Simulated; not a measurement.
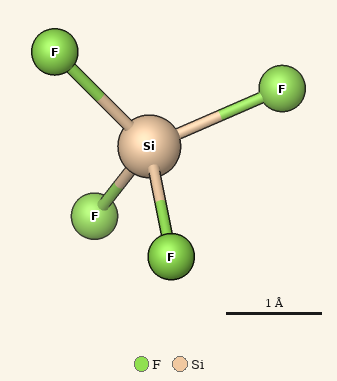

Fig. 1: The input geometry (ball-and-stick view, seen at a tilt). Bond lengths as drawn: F–Si 1.55 to 1.63 Å.

SiF4: geometry relaxation

The run: geometry relaxation of SiF4. Method and program: RKS PBE0-D4/def2-TZVP.

Figures and captions count atoms from 1; the log counts them from 0 in places.

Log
```
Functional definition: PBE0
  name "PBE0"
  cite "Adamo & Barone, J. Chem. Phys. 110, 6158 (1999) doi:10.1063/1.478522"
  cite "Perdew, Burke & Ernzerhof, Phys. Rev. Lett. 77, 3865 (1996) doi:10.1103/PhysRevLett.77.3865"
  parent pbe
  parameter a = 0.25
  parameter kappa = 0.804
  parameter beta = 0.06672455060314922
  exchange = (1 - a)*pbe_x(kappa = kappa, mu = beta*pi^2/3) + a*exact_x
  correlation = pbe_c(beta = beta)
892 factors; their error is unknown
mean field evaluation 1: about -18739.7776 eV, gradient 5.7e1 eV
mean field evaluation 2: about -18735.6202 eV, gradient 8.2e1 eV
mean field evaluation 4: about -18743.9496 eV, gradient 1.2e0 eV
mean field evaluation 8: about -18744.0267 eV, gradient 1.2e-2 eV
mean field -18744.02672080 eV, -688.8302768316 hartree, gradient 3.0e-5 eV, S^2 0.000000; 0 other end points of the search recorded, 0 dependent functions left out
the calculation of the forces begins
reference -18744.02673988 eV, -688.8302775329 hartree; 25, 25 occupied and 136, 136 virtual orbitals, 892 factors
relax step   1: F+E_penalty+E_count = -18744.09781763 eV  Δ(F+E_penalty+E_count) = +0.000e0 eV  max|allowed force component| = 3.831e0 eV/Å  Δτ_max = 0.0000 Å  (24 SCF iters, accepted)
these checks for a lower state are left out or cut short: starts, cluster_reference, orbital_swaps, neighbouring_geometries, increment
892 factors; their error is unknown
mean field evaluation 16: about -18744.0472 eV, gradient 2.0e-2 eV
mean field -18744.12286342 eV, -688.8338100081 hartree, gradient 2.7e-5 eV, S^2 0.000000; 0 other end points of the search recorded, 0 dependent functions left out
the calculation of the forces begins
reference -18744.12288245 eV, -688.8338107072 hartree; 25, 25 occupied and 136, 136 virtual orbitals, 892 factors
relax step   2: F+E_penalty+E_count = -18744.19396746 eV  Δ(F+E_penalty+E_count) = -9.615e-2 eV  max|allowed force component| = 2.619e0 eV/Å  Δτ_max = 0.0273 Å  (26 SCF iters, accepted)
these checks for a lower state are left out or cut short: starts, cluster_reference, orbital_swaps, neighbouring_geometries, increment
892 factors; their error is unknown
mean field -18744.19717164 eV, -688.8365407845 hartree, gradient 1.1e-5 eV, S^2 0.000000; 0 other end points of the search recorded, 0 dependent functions left out
the calculation of the forces begins
reference -18744.19719060 eV, -688.8365414814 hartree; 25, 25 occupied and 136, 136 virtual orbitals, 892 factors
relax step   3: F+E_penalty+E_count = -18744.26836797 eV  Δ(F+E_penalty+E_count) = -7.440e-2 eV  max|allowed force component| = 3.233e-1 eV/Å  Δτ_max = 0.0536 Å  (27 SCF iters, accepted)
these checks for a lower state are left out or cut short: starts, cluster_reference, orbital_swaps, neighbouring_geometries, increment
892 factors; their error is unknown
mean field evaluation 32: about -18744.1994 eV, gradient 2.0e-5 eV
mean field -18744.19943023 eV, -688.8366237864 hartree, gradient 2.3e-5 eV, S^2 0.000000; 0 other end points of the search recorded, 0 dependent functions left out
the calculation of the forces begins
reference -18744.19944918 eV, -688.8366244827 hartree; 25, 25 occupied and 136, 136 virtual orbitals, 892 factors
relax step   4: F+E_penalty+E_count = -18744.27056775 eV  Δ(F+E_penalty+E_count) = -2.200e-3 eV  max|allowed force component| = 1.674e-3 eV/Å  Δτ_max = 0.0082 Å  (26 SCF iters, accepted)
```

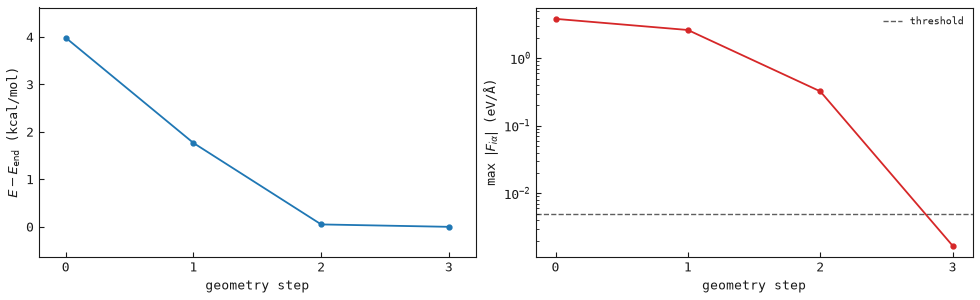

Fig. 2: Progress of the relaxation, step by step (the first geometry is step 0 here and step 1 in the log).

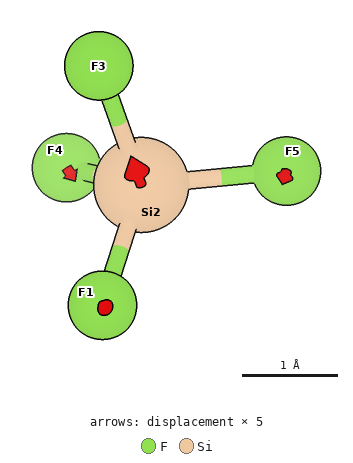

Fig. 3: The starting structure with the displacements as red arrows, magnified 5 times (ball-and-stick view, seen at a tilt). The two geometries are laid on each other by the best rigid fit. The energy falls by 3.98 kcal/mol in 3 geometry steps. The largest force component goes from 3.8 to 0.0017 eV/Å. The largest move after the best rigid fit is that of Si2, 0.082 Å. By element the largest moves are Si 0.082 Å, F 0.037 Å. Distances before and after: Si2–F3 1.631 → 1.562 Å, F1–Si2 1.546 → 1.562 Å. Among the angles that change: F1–Si2–F3 105.3° → 109.5°, F1–Si2–F4 113.3° → 109.5°. (Atoms are counted from 1 in the order of the input.)

```
892 factors; their error is unknown
mean field -18744.19943023 eV, -688.8366237864 hartree, gradient 2.1e-5 eV, S^2 0.000000; 1 other end points of the search recorded, 0 dependent functions left out
the calculation of the forces begins
reference -18744.19944918 eV, -688.8366244827 hartree; 25, 25 occupied and 136, 136 virtual orbitals, 892 factors
Total energy: -18744.27058670 eV, -688.8392387381 hartree
Atom 0 at    -1.398263    -0.346984     1.123095 Å, force     0.001655     0.000449    -0.000315 eV/Å
Atom 1 at     0.010585     0.022909     0.559538 Å, force     0.000015     0.000038     0.001010 eV/Å
Atom 2 at    -0.019546    -0.041398    -1.000620 Å, force    -0.000002    -0.000007    -0.000215 eV/Å
Atom 3 at     1.070181    -0.988249     1.101841 Å, force    -0.001230     0.001195    -0.000291 eV/Å
Atom 4 at     0.389976     1.468265     1.013724 Å, force    -0.000438    -0.001674    -0.000189 eV/Å
Dipole moment:    -0.000005     0.000000     0.000035 e Å
```

Trajectory as extended XYZ (Å, eV, eV/Å), 4 frames, from step=1 to step=4
```
5
Properties=species:S:1:pos:R:3:forces:R:3 step=1 energy=-18744.09782
F    -1.4169   -0.3533    1.0923   -0.3675  -0.0785   0.6504
Si    0.0121    0.0263    0.6413   -0.0730  -0.1571  -3.8305
F    -0.0193   -0.0408   -0.9882    0.0365   0.0785   1.9137
F     1.0829   -1.0027    1.0707    0.2930  -0.2499   0.6449
F     0.3941    1.4851    0.9815    0.1110   0.4069   0.6215
5
Properties=species:S:1:pos:R:3:forces:R:3 step=2 energy=-18744.19397
F    -1.4123   -0.3516    1.1021   -0.1998  -0.0397   0.4359
Si    0.0116    0.0251    0.6140   -0.0500  -0.1074  -2.6187
F    -0.0193   -0.0410   -0.9907    0.0254   0.0546   1.3298
F     1.0799   -0.9991    1.0806    0.1620  -0.1336   0.4329
F     0.3931    1.4811    0.9916    0.0623   0.2262   0.4201
5
Properties=species:S:1:pos:R:3:forces:R:3 step=3 energy=-18744.26837
F    -1.3958   -0.3464    1.1200   -0.1469  -0.0379   0.0783
Si    0.0106    0.0229    0.5604    0.0020   0.0043   0.1022
F    -0.0194   -0.0411   -0.9925   -0.0062  -0.0133  -0.3233
F     1.0682   -0.9865    1.0988    0.1111  -0.1048   0.0760
F     0.3893    1.4656    1.0108    0.0400   0.1516   0.0668
5
Properties=species:S:1:pos:R:3:forces:R:3 step=4 energy=-18744.27057
F    -1.3983   -0.3470    1.1231    0.0017   0.0004  -0.0003
Si    0.0106    0.0229    0.5595    0.0000   0.0000   0.0010
F    -0.0195   -0.0414   -1.0006    0.0000   0.0000  -0.0002
F     1.0702   -0.9882    1.1018   -0.0012   0.0012  -0.0003
F     0.3900    1.4683    1.0137   -0.0004  -0.0017  -0.0002
```

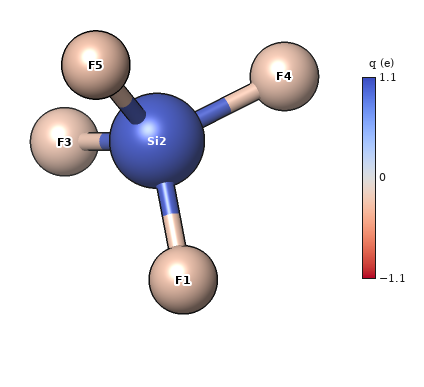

Fig. 4: Mulliken charges, as the colour of each atom (ball-and-stick view, seen at a tilt; atoms are numbered from 1 in the order of the input; Mulliken charges depend strongly on the basis). By element: F −0.26 and Si +1.04 e.

This output came from the following input.

The input
```yaml
crystal:
  periodic: [false, false, false]
  atoms:
    - {symbol: F, position_ang: [-1.416942, -0.353268, 1.092299]}
    - {symbol: Si, position_ang: [0.012144, 0.026260, 0.641276]}
    - {symbol: F, position_ang: [-0.019267, -0.040849, -0.988188]}
    - {symbol: F, position_ang: [1.082931, -1.002701, 1.070733]}
    - {symbol: F, position_ang: [0.394067, 1.485100, 0.981458]}
basis:
  gaussian: {orbitals: def2-TZVP}
hamiltonian: {xc: pbe0, dispersion: d4}
relax: {f_tol: 0.005, max_steps: 200}
```

Launched with:
```bash
dft run in.yaml --threads 4 --pin off --events-out ev --progress --plain --max-ram 9574MiB
```

Summary

| quantity | value |
| --- | --- |
| outcome | converged |
| total energy | −18744.2706 eV |
| mean-field energy | −18744.1994 eV |
| dispersion energy | −0.0711 eV |
| SCF solution under orbital rotations | stable |
| largest force (length of the vector) at the end | 0.002 eV/Å |
| dipole moment | 0.00 D |
| hardware | 4 threads of Arm Neoverse V1, 23 GiB of memory available, shared host |
| wall time | 8 s (CPU time 28 s) |
| peak memory | 0.45 GiB |
